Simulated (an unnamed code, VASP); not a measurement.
# Cross-check of CdSe (Cadmoselite) between VASP and the unnamed code

Wanted: the spread between two codes on one cell, functional and k mesh. Valence electrons are named where the data sets of a main pair hold unlike numbers.

Main program and level: unnamed code; plane waves, with VASP 6.6.1 beside it; band structure at HSE06, spin-orbit coupling.

**1. Set-up**

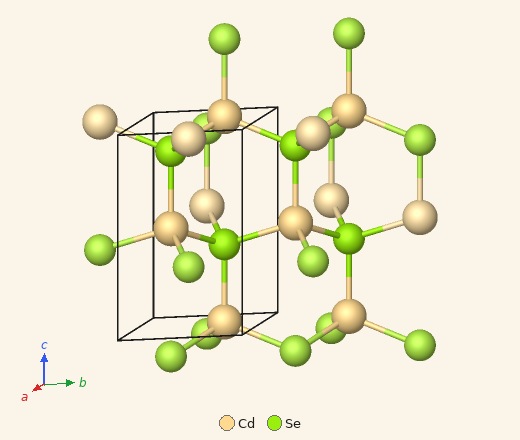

The starting structure, seen slightly off an axis (cadmium orange, selenium green). 1×2×1 cells are drawn. Some periodic images of atoms are drawn too.

Structure file:

```cif
data_structure
_symmetry_space_group_name_H-M 'P6_3mc'
_symmetry_Int_Tables_number 186
_cell_length_a 4.2990
_cell_length_b 4.2990
_cell_length_c 7.0100
_cell_angle_alpha 90.000
_cell_angle_beta 90.000
_cell_angle_gamma 120.000
_cell_volume 112.20
loop_
_atom_site_label
_atom_site_type_symbol
_atom_site_symmetry_multiplicity
_atom_site_Wyckoff_symbol
_atom_site_fract_x
_atom_site_fract_y
_atom_site_fract_z
_atom_site_occupancy
Cd1 Cd 2 b 0.33333 0.66667 0.00000 1
Se1 Se 2 b 0.33333 0.66667 0.37679 1
```

**2. The unnamed code: band structure, HSE06, spin-orbit coupling**

The unnamed code runs on its fully relativistic PAW (standard-fr) files.

Levels along a path test the potential and the projectors away from the mesh points.

Contents of input.yaml:

```yaml
crystal:
  lattice:
    - [4.299, 0.0, 0.0]
    - [-2.1495, 3.7230432109, 0.0]
    - [0.0, 0.0, 7.01]
  atoms:
    - { symbol: Cd, position: [0.3333333333, 0.6666666667, 0.0] }
    - { symbol: Cd, position: [0.6666666667, 0.3333333333, 0.5] }
    - { symbol: Se, position: [0.3333333333, 0.6666666667, 0.37679] }
    - { symbol: Se, position: [0.6666666667, 0.3333333333, 0.87679] }
hamiltonian:
  xc: { exchange: pbe, correlation: pbe, exx: { coeff: 0.25, omega: 0.2 } }
  pseudopotentials: { kind: paw_fr }
magnetization:
  noncollinear: true
  spin_orbit: true
kpoints:
  mp_grid: { grid: [4, 4, 2] }
  band_path:
    path:
      - [0.0, 0.0, 0.0]
      - [0.4, 0.0, 0.0]
      - [0.4, 0.2, 0.0]
      - [0.2, 0.2, 0.0]
      - [0.0, 0.0, 0.1]
      - [0.0, 0.0, 0.5]
      - [0.4, 0.0, 0.5]
      - [0.4, 0.2, 0.5]
      - [0.2, 0.2, 0.5]
      - [0.5, 0.0, 0.4]
      - [0.33333, 0.33333, 0.0]
      - [0.33333, 0.33333, 0.5]
    npoints: 1
scf:
  occupations: { method: gaussian, width: 0.02 }
  n_extra_bands: 16
output:
  forces: true
  stress: true
  eigenvalues: true
  write_density: true
  write_potential: true
  elf: true
  volumetric_format: npy
```

Command:

```
$ dft run input.yaml --threads 4 --pin off --max-ram 9216MiB --backend cpu --events-out ev --progress --plain --runs-dir out
```

Numbers of over 12 decimals in the logs are rounded to 6 here.

The program printed:

```text
Warning: output.stress: scf.convergence.dr2_threshold = 1e-7 eV (the SCF's general default) is looser than the 4e-10 eV advised for a printed stress (1e-10 eV for each atom of the cell: 4). What an SCF threshold leaves in a stress goes as its square root, and in the free energy as the threshold itself, and one threshold admits the most on a small cell: [figures from the program's tests cut] Set scf.convergence.dr2_threshold to 4e-10 eV or tighter. The threshold is an SCF's pass mark: one that does not reach it within its budget of iterations ends unconverged, or closes short of it on a stop that the run arms, and scf.convergence.dr2_threshold's page says what that costs each kind of run
Warning: output.stress: scf.exx.energy_threshold = 1e-6 eV is looser than the 4e-8 eV advised for a stress under a hybrid functional (1e-8 eV for each atom of the cell: 4). Every SCF of the exchange loop can meet its threshold on dr2 while the loop round them stops early: no threshold on dr2 bounds what that leaves in the stress. Set scf.exx.energy_threshold to 4e-8 eV or tighter. The threshold is the loop's pass mark: a loop that does not reach it within its budget of cycles ends unconverged, and scf.exx.energy_threshold's page has the law
scf.n_extra_bands = 16 over 72 filled bands (N_el = 72.0): the run solves 88 bands
Engine: dft, x86_64-unknown-linux-gnu
Pseudopotentials: kind: paw_fr
Pseudopotential: Cd, paw_fr, valence charge 20, recommended cutoff 420 eV (normal), Cd.paw#standard-fr
Pseudopotential: Se, paw_fr, valence charge 16, recommended cutoff 420 eV (normal), Se.paw#standard-fr
Functional definition: unnamed
  parameter a_1 = 0.25
  parameter omega_1 = 0.2/angstrom
  exchange = pbe_x + (-a_1)*pbe_x_sr(omega_1) + a_1*exact_x_sr(omega_1)
  correlation = pbe_c
non-collinear run that drives no moment, with spin-orbit: no starting moment large enough to seed its density (crystal.atoms[].spin), no starting occupations that ask for one, no magnetisation constraint and no magnetic field, so the semilocal B_xc is pinned to zero
Crystal: 4 atoms, lattice volume = 112.198 Å³
Basis set: ecut = 420 eV, 2189 PW (Γ), exchange–correlation on 60×60×96 points (8 copies of the dense FFT grid, shifted against one another)
Bands: 88, of which v1, the nominal top of the filled ones, is band 72 counted from 1 (71 counted from 0)
Symmetry: 12 space group operations + 12 with time reversal
Magnetic group: BNS 186.204 (UNI 1434), of the structure as read, at distance tolerance 4.8e-5 Å
k-points: 8 of 32
Projection manifold: j_resolved (fully-relativistic pseudo-atomic orbitals)
Non-local potential: Cd, projectors of the file, l = 0: 3, l = 1: 4, l = 2: 4, l = 3: 2
Non-local potential: Se, projectors of the file, l = 0: 2, l = 1: 4, l = 2: 6, l = 3: 2
PAW form: soft (Blöchl's): semilocal exchange-correlation on the pseudo side does not see the compensation charge
PAW frozen core: Cd, regenerated for the run's functional, and the local potential with it (the file was generated under x = pbe(κ = 0.804, μ = 0.219515), c = pbe(β = 0.066725))
PAW frozen core: Se, regenerated for the run's functional, and the local potential with it (the file was generated under x = pbe(κ = 0.804, μ = 0.219515), c = pbe(β = 0.066725))
PAW one-centre angular grid: Cd, 590 points (default); XC on 96 Gauss nodes
PAW one-centre angular grid: Se, 590 points (default); XC on 193 of its mesh's 2701 points in the sphere
Initial density: superposition of atomic densities (chi_scale 0.1, normalization cell, long waves kept (reshape's long-wave potential 0.00 eV rms))
Initial wavefunctions: pseudopotential atomic-orbital guess
Functional: x = pbe(κ = 0.804, μ = 0.219515), c = pbe(β = 0.066725), warm-up for x = pbe(κ = 0.804, μ = 0.219515) + 0.25 (exact − pbe) at short range (hse, ω = 0.2 Å⁻¹), c = pbe(β = 0.066725)
SCF iter   1: F=—  HF=-27456.239987 eV  |F-HF|=—  |Δ(HF+E_count)|=         —  Δρ=5.27e-2  dr2=2.99e0  dr2_m=0.00e0 (ungated)  ethr=1.00e-1  |M|=0.00e0 ∫|m|=0.00e0 μB  |m|>n=0.0e0 m-floor=0.0e0 τ_xc=0.0e0  β_m=0.30  ⟨swp⟩=6.1  Hψ=2333  notcnv=0
preconditioner: auto → none  [insulator: Δε(μ)=0.234 eV  Ē_g=12.912 eV  σ=0.020 eV  W_gap=1.00  n_scr=34 (ndim 8)  ℏωp=21.0 eV  f_vac=0.161  D(μ)=0.00/eV (n_scr^D=0)]
SCF iter   2: F=—  HF=-27455.304443 eV  |F-HF|=—  |Δ(HF+E_count)|=   9.36e-1  Δρ=2.19e-2  dr2=3.68e-1  dr2_m=0.00e0 (ungated)  ethr=4.16e-3  |M|=0.00e0 ∫|m|=0.00e0 μB  |m|>n=0.0e0 m-floor=0.0e0 τ_xc=0.0e0  β_m=0.36  ⟨swp⟩=3.4  Hψ=1792  notcnv=0  defer=1
SCF iter   3: F=—  HF=-27455.199586 eV  |F-HF|=—  |Δ(HF+E_count)|=   1.05e-1  Δρ=1.10e-2  dr2=7.51e-2  dr2_m=0.00e0 (ungated)  ethr=5.11e-4  |M|=0.00e0 ∫|m|=0.00e0 μB  |m|>n=0.0e0 m-floor=0.0e0 τ_xc=0.0e0  β_m=0.58  ⟨swp⟩=3.8  Hψ=1557  notcnv=0  defer=2
iter 4 solved again at ethr=5.65e-7 eV; its pass at ethr=1.04e-4 eV (dr2=4.07e-4 eV) is discarded
SCF iter   4: F=—  HF=-27455.181067 eV  |F-HF|=—  |Δ(HF+E_count)|=   1.85e-2  Δρ=6.56e-4  dr2=5.23e-4  dr2_m=0.00e0 (ungated)  ethr=5.65e-7  |M|=0.00e0 ∫|m|=0.00e0 μB  |m|>n=0.0e0 m-floor=0.0e0 τ_xc=0.0e0  β_m=0.53  ⟨swp⟩=4.4  Hψ=3512  notcnv=0  defer=3
[...]
SCF iter   5: F=—  HF=-27456.850059 eV  |F-HF|=—  |Δ(HF+E_count)|=   1.99e-4  Δρ=1.11e-4  dr2=4.38e-5  dr2_m=0.00e0 (ungated)  ethr=1.45e-7  |M|=0.00e0 ∫|m|=0.00e0 μB  |m|>n=0.0e0 m-floor=0.0e0 τ_xc=0.0e0  β_m=0.75  ⟨swp⟩=4.0  Hψ=2020  notcnv=0
SCF iter   6: F=—  HF=-27456.850322 eV  |F-HF|=—  |Δ(HF+E_count)|=   2.63e-4  Δρ=1.25e-4  dr2=1.75e-5  dr2_m=0.00e0 (ungated)  ethr=1.51e-8  |M|=0.00e0 ∫|m|=0.00e0 μB  |m|>n=0.0e0 m-floor=0.0e0 τ_xc=0.0e0  β_m=0.75  ⟨swp⟩=4.1  Hψ=2209  notcnv=0
SCF iter   7: F=-27456.850317 eV  HF=-27456.850317 eV  |F-HF|=7.74e-8  |Δ(HF+E_count)|=   5.56e-6  Δρ=9.10e-6  dr2=1.08e-6  dr2_m=0.00e0 (ungated)  ethr=1.51e-8  |M|=0.00e0 ∫|m|=0.00e0 μB  |m|>n=0.0e0 m-floor=0.0e0 τ_xc=0.0e0  ⟨swp⟩=3.0  Hψ=1659  notcnv=0
SCF 2 stopped early in 7 iterations: F = -27456.850317 eV  dr2 = 1.08e-6
  Residual-converged pass: ⟨swp⟩=3.0  Hψ=1440  notcnv=0  max |occ|·‖R‖ = 5.4e-6 eV (tolerance 6.7e-6 eV)  dr2=1.08e-6  dr2_m=0.00e0 (ungated)  dr2_onsite=1.24e-8  max |Δocc| = 0.0e0
hybrid outer 1: dexx = +1.961e-2 eV, tail = 1.26e-4 eV
Projection manifold: j_resolved (fully-relativistic pseudo-atomic orbitals)
Exchange kernel: α = 0.2500, screened, ω = 0.2000 Å⁻¹, Wigner–Seitz truncation, v(0) = 1108.2483 eV·Å³, q-mesh 4×4×2, nearest image of the exchange supercell L = 14.02 Å, pair-density grid 20×20×32, without the augmentation charges, whose exchange is taken in its separable form by FFT convolution over the k-point mesh (sized by the pseudopotential files, 25×25×48 at the most), smooth part of the exact exchange by density-matrix convolution
Frozen-core exchange: fock
SCF iter   1: F=—  HF=-27456.850795 eV  |F-HF|=—  |Δ(HF+E_count)|=         —  Δρ=5.31e-5  dr2=8.64e-7  dr2_m=0.00e0 (ungated)  ethr=8.74e-7  |M|=0.00e0 ∫|m|=0.00e0 μB  |m|>n=0.0e0 m-floor=0.0e0 τ_xc=0.0e0  β_m=0.30  ⟨swp⟩=4.1  Hψ=1551  notcnv=0
preconditioner: auto → none  [insulator: Δε(μ)=1.518 eV  Ē_g=14.047 eV  σ=0.020 eV  W_gap=1.00  n_scr=34 (ndim 8)  ℏωp=21.0 eV  f_vac=0.204  D(μ)=0.00/eV (n_scr^D=0)]
SCF iter   2: F=—  HF=-27456.850796 eV  |F-HF|=—  |Δ(HF+E_count)|=   7.06e-7  Δρ=1.54e-5  dr2=1.61e-7  dr2_m=0.00e0 (ungated)  ethr=1.07e-9  |M|=0.00e0 ∫|m|=0.00e0 μB  |m|>n=0.0e0 m-floor=0.0e0 τ_xc=0.0e0  β_m=0.65  ⟨swp⟩=4.0  Hψ=2207  notcnv=0
SCF iter   3: F=—  HF=-27456.850796 eV  |F-HF|=—  |Δ(HF+E_count)|=   4.92e-8  Δρ=6.64e-6  dr2=1.10e-7  dr2_m=0.00e0 (ungated)  ethr=9.29e-11  |M|=0.00e0 ∫|m|=0.00e0 μB  |m|>n=0.0e0 m-floor=0.0e0 τ_xc=0.0e0  β_m=0.66  ⟨swp⟩=3.4  Hψ=1842  notcnv=0
SCF iter   4: F=—  HF=-27456.850796 eV  |F-HF|=—  |Δ(HF+E_count)|=   4.57e-7  Δρ=1.81e-6  dr2=1.85e-9  dr2_m=0.00e0 (ungated)  ethr=3.96e-11  |M|=0.00e0 ∫|m|=0.00e0 μB  |m|>n=0.0e0 m-floor=0.0e0 τ_xc=0.0e0  β_m=0.66  ⟨swp⟩=4.2  Hψ=2381  notcnv=0  defer=2
SCF iter   5: F=-27456.850796 eV  HF=-27456.850796 eV  |F-HF|=1.24e-9  |Δ(HF+E_count)|=   3.24e-9  Δρ=8.36e-7  dr2=6.60e-10  dr2_m=0.00e0 (ungated)  ethr=4.08e-12 (applied; sched 2.19e-12)  |M|=0.00e0 ∫|m|=0.00e0 μB  |m|>n=0.0e0 m-floor=0.0e0 τ_xc=0.0e0  ⟨swp⟩=3.0  Hψ=1448  notcnv=0
SCF 3 converged in 5 iterations: F = -27456.850796 eV  dr2 = 6.60e-10
  Residual-converged pass: ⟨swp⟩=2.0  Hψ=1280  notcnv=0  max |occ|·‖R‖ = 5.3e-7 eV (tolerance 6.3e-7 eV)  dr2=6.56e-10  dr2_m=0.00e0 (ungated)  dr2_onsite=1.93e-9  max |Δocc| = 0.0e0
  greatest PAW one-centre occupation: 1.000 electrons in one spin orbital (limit 2), on the Cd atom at site 0 (counted from 0), in its partial waves of l = 0
hybrid outer 2: dexx = +8.543e-7 eV, tail = 6.30e-8 eV, Δε = 2.40e-3 eV (about 8.40e-5 eV left of the loop's levels), ΔF = 1.50e-3 eV/Å (tail 7.30e-4)
NSCF: frozen V_eff on 12 k-points
hybrid SCF converged: 2 outer / 12 inner (+6 warm-up), last move |dexx| = 8.54e-7 eV, tail = 6.30e-8 eV
Magnetization: |M| = 0.0000 μB,  M = (+0.0000, +0.0000, +0.0000) μB
Absolute magnetization: 0.0000 μB (∫|m|)
  site 0: m = (+0.0000, +0.0000, +0.0000) μB, |m| = 0.0000 μB  (R = 1.08 Å)
  site 1: m = (+0.0000, +0.0000, +0.0000) μB, |m| = 0.0000 μB  (R = 1.08 Å)
  site 2: m = (+0.0000, +0.0000, +0.0000) μB, |m| = 0.0000 μB  (R = 1.08 Å)
  site 3: m = (+0.0000, +0.0000, +0.0000) μB, |m| = 0.0000 μB  (R = 1.08 Å)
Free energy (F): -27456.850797 eV
Frozen-core exchange: fock
Harris-Foulkes:  -27456.850797 eV  (|F-HF|=1.24e-9)
Internal energy: -27456.850797 eV  (E = F + TS)
E sigma→0 (E₀):  -27456.850797 eV
Fermi energy:    7.828252 eV
--- Per-component energies (eV) ---
  E_band       = -1989.050407
  E_kinetic    = 1249.214293
  E_local      = -12769.525464  (includes V_loc(G=0)·N_el)
  E_nonlocal   = -1127.555422
  E_hartree    = 6080.958343
  E_xc         = -449.199977
  E_vxc        = -508.073067  (∫ρ·V_xc dr)
  E_exx        = -314.350899  (= α·E_x^exact, valence–valence)
  E_paw        = -11792.197085  (= ΣΔE_a)
  E_vpaw       = -366.329919  (= ΣTr[D̂ρ^β])
  E_aug_tail   = -0.001173  (compensation charges beyond the density's cutoff)
  E_ewald      = -8330.869200
  E_core_change = -3.324213  (= ΣΔE_core)
  E_smearing   = -0.000000  (= −TS)
  E_closure    = 0.000001  (closes the sum)
  Σ components = -27456.850797   (vs F -27456.850797, Δ=3.64e-12)
--- Forces (eV/Å), atoms counted from 1 ---
  atom   1  Cd     0.00000000    -0.00000000     0.04360646
  atom   2  Cd     0.00000000     0.00000000     0.04360646
  atom   3  Se    -0.00000000    -0.00000000    -0.04364443
  atom   4  Se     0.00000000     0.00000000    -0.04364443
  max |Σ_I F_I| component: 7.59e-5 eV/Å
--- Stress (GPa, compression-positive) ---
        1.990449       0.000000      -0.000000
       -0.000000       1.990449       0.000000
        0.000000       0.000000       1.526766
  P = ⅓ Tr σ = 1.8359 GPa (18.359 kbar)
--- Band table (eV; the first three rows and the last of 8) ---
  k-point 0: bands = [... 68 lower, 7.0469, 7.0469, 7.0689, 7.0689, 8.5876, 8.5876, 10.1292, 10.1292, ... 12 higher]
  k-point 1: bands = [... 68 lower, 6.6370, 6.6370, 6.6370, 6.6370, 10.3089, 10.3089, 10.3089, 10.3089, ... 12 higher]
  k-point 2: bands = [... 68 lower, 6.3197, 6.3287, 6.5784, 6.6028, 10.5154, 10.5259, 11.4101, 11.4395, ... 12 higher]
  k-point 7: bands = [... 68 lower, 5.6253, 5.6253, 5.6993, 5.6993, 11.6480, 11.6480, 11.7146, 11.7146, ... 12 higher]
```

It took 3.3 min on 4 threads of INTEL XEON PLATINUM 8581C at 2.30GHz (Emerald Rapids), shared host; peak memory 2.9 GiB; 11 min of CPU time.

[end of part 1 of 2]

[Lines on the potential files, build, host, timing and source positions are cut from VASP's logs without a mark.]

[Logs are printed without paths, hosts, clocks, repeated set-up lines and the standing remarks that a program may print on its own settings, such as how far it seeks lower states.]

[Hosts, paths, dates, database ids (printed as entryN), source tags and the programs' standing remarks are cut or masked in the printed files.]
